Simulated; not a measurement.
Run report: CoO, dielectric-response calculation

The run: dielectric-response calculation of CoO (R-3m, 4 atoms in the cell). Method and program: DFT PBE+U, scalar-relativistic, plane waves, PAW, Ueff = 3.3 eV on Co d, spin-polarised.

The structure derives from an entry of the Crystallography Open Database. Figures and captions count atoms from 1; the log counts them from 0 in places.

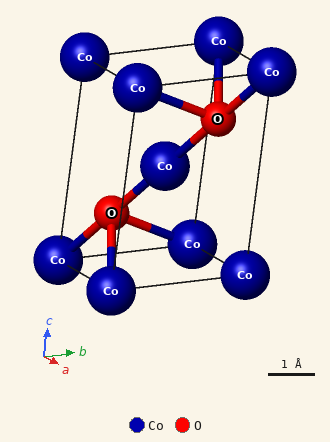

Fig. 1: The input geometry (ball-and-stick view of the reduced cell, seen slightly off an axis). Near neighbours in the crystal (not all of them lie inside the picture): Co has 6 O at 2.13 Å; O has 6 Co at 2.13 Å.

Input file:
```yaml
crystal:
  lattice:
    - [-2.1117057224, -2.1117057224, 4.2498311604]
    - [-4.2498311604, -2.1117057224, 2.1117057224]
    - [-2.1117057224, -4.2498311604, 2.1117057224]
  atoms:
    - { symbol: Co, position: [0.0, 0.0, 0.0], spin: 2.78 }
    - { symbol: O, position: [1.2500000001, -0.7499999999, -0.7499999999] }
    - { symbol: Co, position: [0.5, 0.5, 0.5], spin: -2.78 }
    - { symbol: O, position: [1.7499999999, -0.2500000001, -0.2500000001] }
basis:
  ecutwfc: 420
  ecutrho_ratio: 4
kpoints:
  mp_grid: { grid: [8, 8, 8] }
hamiltonian:
  xc: pbe
  hubbard: { sites: [{ species: Co, l: d, u_eff: 3.3 }] }
scf:
  occupations: { method: gaussian, width: 0.05 }
  lower_state_search: "off"
output:
  forces: true
  stress: false
  eigenvalues: true
  populations: true
  hubbard: { sites: [{ species: Co, l: d }] }
magnetization:
  spin_polarized: true
dielectric:
  field_mesh: kpoints
checkpoint:
  read: start.run
  write: ck
  compress: false
  write_wavefunctions: false
  write_every: 100000
```

Run on 4 threads of AMD EPYC (Zen 5), 16 GiB of memory available, shared host.

Run as:
```bash
dft run input.yaml --threads 4 --pin off --max-ram 10240MiB --backend cpu --events-out ev --progress --plain --runs-dir out
```

What the program printed:
```
Co: projections on atomic orbitals take those of the free atom [Ne] 3s2 3p6 3d7 4s2, of charge +0.00 (hamiltonian.pseudopotentials.projection_atoms); the dataset's partial waves leave at most 1.4e-6 of an orbital's norm unspanned inside its sphere
O: projections on atomic orbitals take those of the free atom [He] 2s2 2p4, of charge +0.00 (hamiltonian.pseudopotentials.projection_atoms); the dataset's partial waves leave at most 1.9e-8 of an orbital's norm unspanned inside its sphere
Engine: dft, x86_64-unknown-linux-gnu
Pseudopotentials: kind: paw
Pseudopotential: Co, paw, valence charge 17, recommended cutoff 420 eV (normal), Co.paw
Pseudopotential: O, paw, valence charge 6, recommended cutoff 420 eV (normal), O.paw
Functional definition: PBE
  parameter kappa = 0.804
  parameter beta = 0.06672455060314922
  exchange = pbe_x(kappa = kappa, mu = beta*pi^2/3)
  correlation = pbe_c(beta = beta)
Crystal: 4 atoms, lattice volume = 38.736 Å³
Basis set: ecut = 420 eV, 731 PW (Γ), exchange–correlation on 72×72×72 points (8 copies of the dense FFT grid, shifted against one another)
Bands: 31, of which v1, the nominal top of the filled ones, is band 23 counted from 1 (22 counted from 0)
Symmetry: 12 space group operations
k-points: 150 of 512 (irreducible under 2 space group operations, time reversal used)
Non-local potential: Co, projectors of the file, l = 0: 3, l = 1: 2, l = 2: 3, l = 3: 1
Non-local potential: O, projectors of the file, l = 0: 2, l = 1: 2, l = 2: 1
PAW form: soft (Blöchl's): semilocal exchange-correlation on the pseudo side does not see the compensation charge
PAW one-centre angular grid: Co, 590 points (default); XC on 64 Gauss nodes
PAW one-centre angular grid: O, 110 points (default); XC on 64 Gauss nodes
Initial density: read from a saved state, or passed on in memory by an earlier SCF of this step, an earlier step, the calling program or the single point that the run made first
Stability of the state it starts from, as read at its close in the collinear treatment: not read negative (Ritz values of 1 − χ₀K, real part plus size of imaginary part, from 0.44 to 0.73, by its mixing steps under the symmetry group of the SCF that read it); nothing settles its magnetic order
Starting moments: Σ|m| = 5.56 μB on 2 of 4 sites; this step starts from the density that it was given
Initial wavefunctions: pseudopotential atomic-orbital guess
Functional: x = pbe(κ = 0.804, μ = 0.2195149727645171), c = pbe(β = 0.06672455060314922)
the translation (0.5, 0.5, 0.5) carries every atom to within crystal.symmetry.tolerance of an atom of its element with the starting moment reversed, but both spin channels are solved: the run starts from a saved state that isn't shown to keep it, or this solve from the single point that its walk made first
iter 1 solved again at ethr=1.62e-8 eV; its pass at ethr=3.10e-3 eV (dr2=7.44e-6 eV) is discarded
SCF iter   1: F=—  HF=-11382.992174 eV  |F-HF|=—  |Δ(HF+E_count)|=         —  Δρ=4.73e-6 (↑4.73e-6 ↓4.68e-6)  dr2=7.26e-9  dr2_m=6.43e-10  M=0.000 μB ∫|m|=5.479 μB  β_m=0.30  ethr=1.62e-8  ⟨swp⟩=3.6  Hψ=61013  notcnv=0
preconditioner: auto → none  [insulator: Δε(μ)=2.324 eV  Ē_g=12.608 eV  σ=0.050 eV  W_gap=1.00  n_scr=16 (ndim 8)  ℏωp=32.7 eV  f_vac=0.000  D(μ)=0.00/eV (n_scr^D=0)  ε∞_Penn≈7.7]
SCF iter   2: F=—  HF=-11382.992178 eV  |F-HF|=—  |Δ(HF+E_count)|=   3.63e-6  Δρ=3.28e-6 (↑3.27e-6 ↓3.28e-6)  dr2=2.33e-9  dr2_m=2.05e-10  M=0.000 μB ∫|m|=5.479 μB  β_m=0.44  ethr=1.58e-11  ⟨swp⟩=2.1  Hψ=14168  notcnv=0
SCF iter   3: F=—  HF=-11382.992178 eV  |F-HF|=—  |Δ(HF+E_count)|=   7.05e-9  Δρ=1.54e-6 (↑1.54e-6 ↓1.48e-6)  dr2=1.16e-9  dr2_m=6.42e-11  M=0.000 μB ∫|m|=5.479 μB  β_m=0.44  ethr=5.06e-12  ⟨swp⟩=2.0  Hψ=13200  notcnv=0
SCF iter   4: F=-11382.992178 eV  HF=-11382.992178 eV  |F-HF|=5.46e-11  |Δ(HF+E_count)|=   1.58e-9  Δρ=2.77e-7 (↑2.77e-7 ↓2.56e-7)  dr2=3.19e-11  dr2_m=4.96e-12  M=0.000 μB ∫|m|=5.479 μB  ethr=1.00e-12  ⟨swp⟩=3.0  Hψ=33017  notcnv=0
SCF 1 converged in 4 iterations: F = -11382.992178 eV  dr2 = 3.19e-11
  greatest PAW one-centre occupation: 1.004 electrons in one spin orbital (limit 2), on the Co atom at site 0 (counted from 0), in its partial waves of l = 1
```

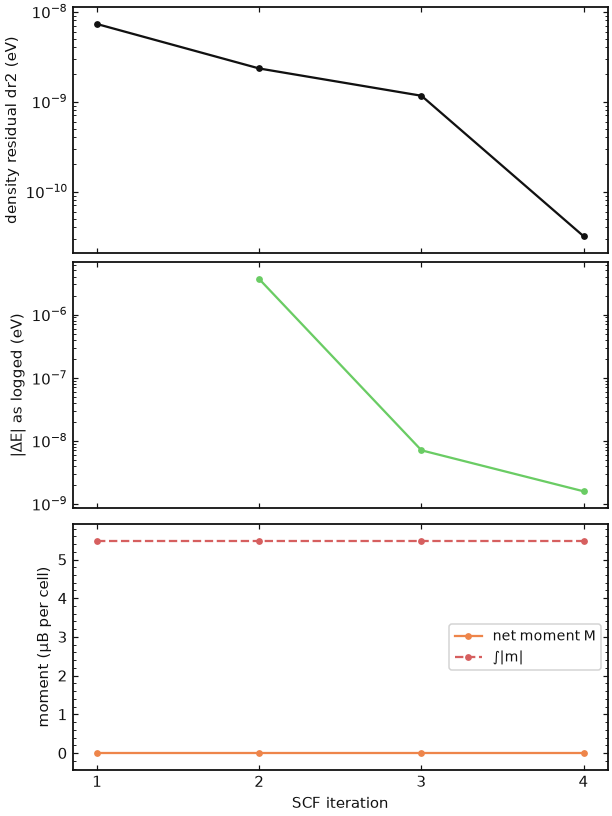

Fig. 2: Convergence of the self-consistent field: density residual dr2, size of the energy change and magnetic moment against the SCF iteration. The residual falls at every step. The net moment stays at 0.0 μB per cell.

```
NSCF: frozen V_eff on 5 k-points
the translation (0.5, 0.5, 0.5) carries every atom to within crystal.symmetry.tolerance of an atom of its element with the starting moment reversed, but both spin channels are solved: the SCF whose density it solves on was not solved under it
DFPT response loops at Γ: preconditioner auto → Resta (q_TF=auto, 2.808 Å⁻¹)  ε∞=5.1 (no band partly filled); β = 1.00, the filter's whole step (`scf.mixing.beta` (0.30) is not read by the response loops at its default; to damp them type it under 1.00, their step now; it binds the ground state too); Broyden in place of MSR1
SCF converged after 4 iterations
Magnetization: 0.0000 μB (23.0000 up, 23.0000 down)
Absolute magnetization: 5.4754 μB (∫|ρ↑−ρ↓|, with the PAW one-centre terms)
Spin contamination: 2.8934 ħ² per cell (⟨S²⟩ above its minimum at these occupations)
Per-site moments (μB) at R_I (Å): [(2.529060819877229, 0.8792606521092909), (-6.197608708676444e-8, 0.8792606521092909), (-2.5290607235898195, 0.8792606528039947), (-6.197608686975297e-8, 0.8792606521092909)]
Free energy (F): -11382.992178 eV
Harris-Foulkes:  -11382.992178 eV  (|F-HF|=5.46e-11)
Internal energy: -11382.992178 eV  (E = F + TS)
E sigma→0 (E₀):  -11382.992178 eV
Fermi energy:    13.926258 eV
--- Per-component energies (eV) ---
  E_band       = -633.583196
  E_kinetic    = 1234.808996
  E_local      = -6874.537017  (includes V_loc(G=0)·N_el)
  E_nonlocal   = 1029.880314
  E_hartree    = 2822.231424
  E_xc         = -457.624963
  E_vxc        = -588.037604  (∫ρ·V_xc dr)
  E_hubbard    = 1.142336  (on-site DFT+U / exact-exchange correction)
  E_vhub       = -21.850969  (the Hubbard potential's part of the band-sum identity)
  E_paw        = -3354.763948  (= ΣΔE_a)
  E_vpaw       = -1058.314531  (= ΣTr[D̂ρ^β])
  E_aug_tail   = 0.004935  (compensation charges beyond the density's cutoff)
  E_ewald      = -5784.134255
  E_smearing   = -0.000000  (= −TS)
  E_closure    = 0.000000  (closes the sum)
  Σ components = -11382.992178   (vs F -11382.992178, Δ=0.00e0)
--- Forces (eV/Å), atoms counted from 1 ---
  atom   1  Co     0.00000000     0.00000000    -0.00000000
  atom   2  O      0.00000011     0.00000011    -0.00000011
  atom   3  Co    -0.00000000     0.00000000     0.00000000
  atom   4  O     -0.00000011    -0.00000011     0.00000011
  max |Σ_I F_I| component: 0.00e0 eV/Å
--- Band table (eV; the first three rows and the last of 300) ---
  k-point 0 ↑: bands = ["-83.1514", "-79.9577", "-46.9775", "-46.1450", "-46.1450", "-43.5040", "-43.1965", "-43.1965", "-5.9474", "-4.6424", "5.7383", "7.5215", "7.5215", "9.2162", "9.6840", "9.6840", "11.1667", "11.1667", "11.2155", "11.2875", "11.2875", "11.6893", "11.6893", "15.0874", "15.3707", "16.6523", "16.6523", "18.8979", "23.7442", "27.2636", "27.2636"]
  k-point 1 ↑: bands = ["-83.1512", "-79.9574", "-46.9770", "-46.1490", "-46.1461", "-43.5035", "-43.2012", "-43.1977", "-5.7980", "-4.6321", "5.9826", "7.4876", "7.5743", "9.0939", "9.3548", "9.5113", "10.2822", "10.6710", "10.9860", "11.4312", "11.5043", "11.8991", "12.0818", "15.3804", "15.9711", "16.5208", "16.6015", "19.8363", "23.5483", "26.1412", "27.6458"]
  k-point 2 ↑: bands = ["-83.1505", "-79.9566", "-46.9758", "-46.1586", "-46.1485", "-43.5021", "-43.2125", "-43.2006", "-5.4149", "-4.6003", "6.5218", "7.4317", "7.6644", "7.9293", "9.2689", "9.2758", "9.3382", "10.4671", "10.6846", "11.5826", "11.6448", "11.9885", "12.2626", "15.4555", "16.1045", "16.5032", "18.1851", "21.5909", "23.0691", "24.5080", "26.5074"]
  k-point 149 ↓: bands = ["-83.1516", "-79.9576", "-46.9774", "-46.1451", "-46.1451", "-43.5044", "-43.1966", "-43.1966", "-5.3583", "-5.3404", "6.9657", "7.6830", "7.6830", "8.3668", "9.7726", "9.7726", "9.9181", "10.1309", "10.1309", "11.3251", "11.3251", "12.5864", "12.5864", "15.1278", "16.4177", "16.4177", "17.6896", "17.9392", "25.4723", "25.8870", "29.4066"]
Occupation matrices written to [file]
--- Dielectric response (ions clamped): 1 representative field direction + reference, on 150 of 512 k-points (Σ response iterations 8) ---
  k mesh reduced under 2 symmetry operations, with k and −k counted as one. Each operation leaves every solved perturbation unchanged. A smaller set is not considered because the run solves the response to a homogeneous field
  ε∞ (high-frequency dielectric tensor):
        6.233069    -0.020617     0.020617
       -0.020617     6.233069     0.020617
        0.020617     0.020617     6.233069
  Born effective charges Z* (e; rows j = field, columns β = displacement):
    site 0:
         2.28701    0.05283   -0.05283
         0.05283    2.28701   -0.05283
        -0.05283   -0.05283    2.28701
    site 1:
        -2.28702   -0.05284    0.05284
        -0.05284   -2.28702    0.05284
         0.05284    0.05284   -2.28702
    site 2:
         2.28702    0.05284   -0.05284
         0.05284    2.28702   -0.05284
        -0.05284   -0.05284    2.28702
    site 3:
        -2.28702   -0.05284    0.05284
        -0.05284   -2.28702    0.05284
         0.05284    0.05284   -2.28702
  Z* charge neutrality: 6.659e-6 e pre-enforcement
  k-mesh period / interband length: 24.2 Å / 1.58 Å = 15.33 at k = (0.0000, 0.0000, 0.0000) (spin ↑), direct gap 3.398 eV — 14 or more, which is no proof of convergence
--- Löwdin populations: 4 sites ---
  site symbol       q [e]    m [muB]
     0     Co     15.8304     2.6189
     1      O      7.0465    -0.0000
     2     Co     15.8304    -2.6189
     3      O      7.0465    -0.0000
  spilling = 0.005351 (of n_electrons = 46.000000)
--- Occupation matrices: 2 shells (run DFT+U table (all-electron-ortho-atomic); ε = 3.03e-4) ---
  Co0 d_3D: site group D3d (-3m)
  Co0 d_3D up     Tr n = 4.9760  λ = 0.992 0.992 0.997 0.997 0.999  [2× z2 0.50 (Eg 0.99) Eg(1.00) | 2× xz 0.33 (T2g 0.99) Eg(1.00) | xz 0.33 (T2g 1.00) A1g(1.00)]
  Co0 d_3D dn     Tr n = 2.3378  λ = 0.052 0.151 0.151 0.992 0.992  [xz 0.33 (T2g 1.00) A1g(1.00) | 2× z2 0.48 (Eg 0.96) Eg(1.00) | 2× xz 0.32 (T2g 0.96) Eg(1.00)]
  Co2 d_3D: site group D3d (-3m)
  Co2 d_3D up     Tr n = 2.3378  λ = 0.052 0.151 0.151 0.992 0.992  [xz 0.33 (T2g 1.00) A1g(1.00) | 2× z2 0.48 (Eg 0.96) Eg(1.00) | 2× xz 0.32 (T2g 0.96) Eg(1.00)]
  Co2 d_3D dn     Tr n = 4.9760  λ = 0.992 0.992 0.997 0.997 0.999  [2× z2 0.50 (Eg 0.99) Eg(1.00) | 2× xz 0.33 (T2g 0.99) Eg(1.00) | xz 0.33 (T2g 1.00) A1g(1.00)]
  Tr n, λ and their labels are of the run-group-symmetrised matrices; stabiliser: 24 of 48 elements of G0×{1,Θ} (closed), max defect 1.3e-7 at τ = 6.4e-5
```

File populations.tsv:
```
# site	symbol	l	j	q_up	q_dn
# orbitals = lowdin
# n_electrons = 46.000000
# spilling = 0.005351
# projection_atom_Co: [Ne] 3s2 3p6 3d7 4s2
# projection_atom_O: [He] 2s2 2p4
0	Co	0_3S	-	0.996304	0.996636
0	Co	0_4S	-	0.251562	0.249653
0	Co	1_3P	-	2.999004	2.999025
0	Co	2_3D	-	4.977756	2.360461
1	O	0_2S	-	0.923793	0.923793
1	O	1_2P	-	2.599466	2.599466
2	Co	0_3S	-	0.996636	0.996304
2	Co	0_4S	-	0.249653	0.251562
2	Co	1_3P	-	2.999025	2.999004
2	Co	2_3D	-	2.360461	4.977757
3	O	0_2S	-	0.923793	0.923793
3	O	1_2P	-	2.599466	2.599466
```

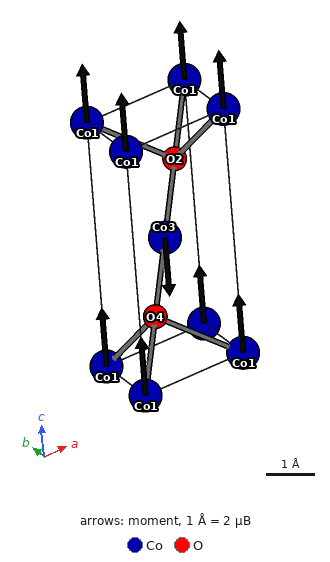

Fig. 3: Magnetic moments of the sites as black arrows (ball-and-stick view of the reduced cell, seen slightly off an axis; atoms are numbered from 1 in the order of the input); small moments hardly show. The run is collinear, so the axis drawn is arbitrary. Site moments: Co1 (2.53 μB); Co3 (−2.53 μB). They are counted near the atoms and needn't add up to the moment of the cell.

Summary:

| quantity | value |
| --- | --- |
| outcome | converged |
| space group (tolerance 0.01 Å) | R-3m (166) |
| electrons treated | 46 |
| free energy | −11382.9922 eV |
| Fermi energy | 13.926 eV |
| gap on the k-point mesh | 2.32 eV |
| net moment of the cell | 0.00 μB |
| integrated absolute moment | 5.48 μB |
| largest force (length of the vector) | under 0.001 eV/Å |
| ε∞ (xx, yy, zz) | 6.23, 6.23, 6.23 |
| Born charges (mean of the diagonal) | Co1 (2.29 e); O2 (−2.29 e); Co3 (2.29 e); O4 (−2.29 e) |
| wall time | 14 s (CPU time 52 s) |
| peak memory | 1.5 GiB |

Remarks:

The program warns: the state was not tested for a lower one.
